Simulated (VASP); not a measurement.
# Mg₂Ge and Mg₂Sn side by side

Mg₂Ge and Mg₂Sn in one structure type (Fm3̄m), both from an r²SCAN calculation with spin–orbit coupling by VASP. They differ in one element alone, Ge and Sn, which stand in one column of the periodic table. Each panel has its zero at its own valence-band top.

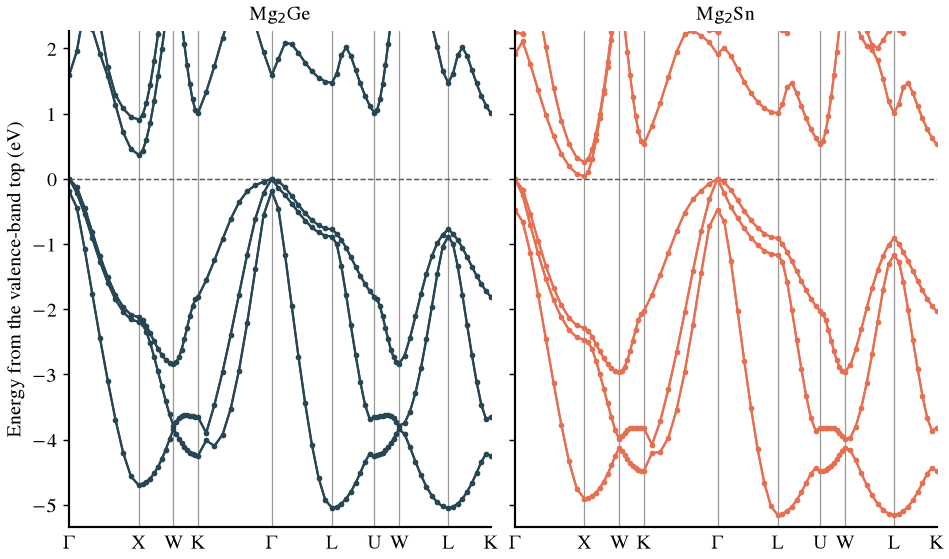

| compound | a (Å) | gap on the path (eV) | kind | valence top | conduction bottom |
| --- | --- | --- | --- | --- | --- |
| Mg₂Ge | 6.37 | 0.37 | indirect | Γ | X |
| Mg₂Sn | 6.74 | 0.04 | indirect | Γ | X |

From Mg₂Ge to Mg₂Sn the gap falls, from 0.37 to 0.04 eV. Both gaps are indirect on this path. Spin–orbit coupling is included.

What the underlying runs cost (VASP, SCF and bands, r2SCAN, spin-orbit, 3 atoms, k-mesh 6×6×6), on shared hosts:

| formula | cutoff | hardware | wall time |
| --- | --- | --- | --- |
| Mg2Ge | 360 eV | 4 MPI ranks of Intel Xeon Platinum 8559C (Emerald Rapids) | 2.4 min |
| Mg2Sn | 350 eV | 4 MPI ranks of AMD EPYC 7R43 (Zen 3) | 6.1 min |
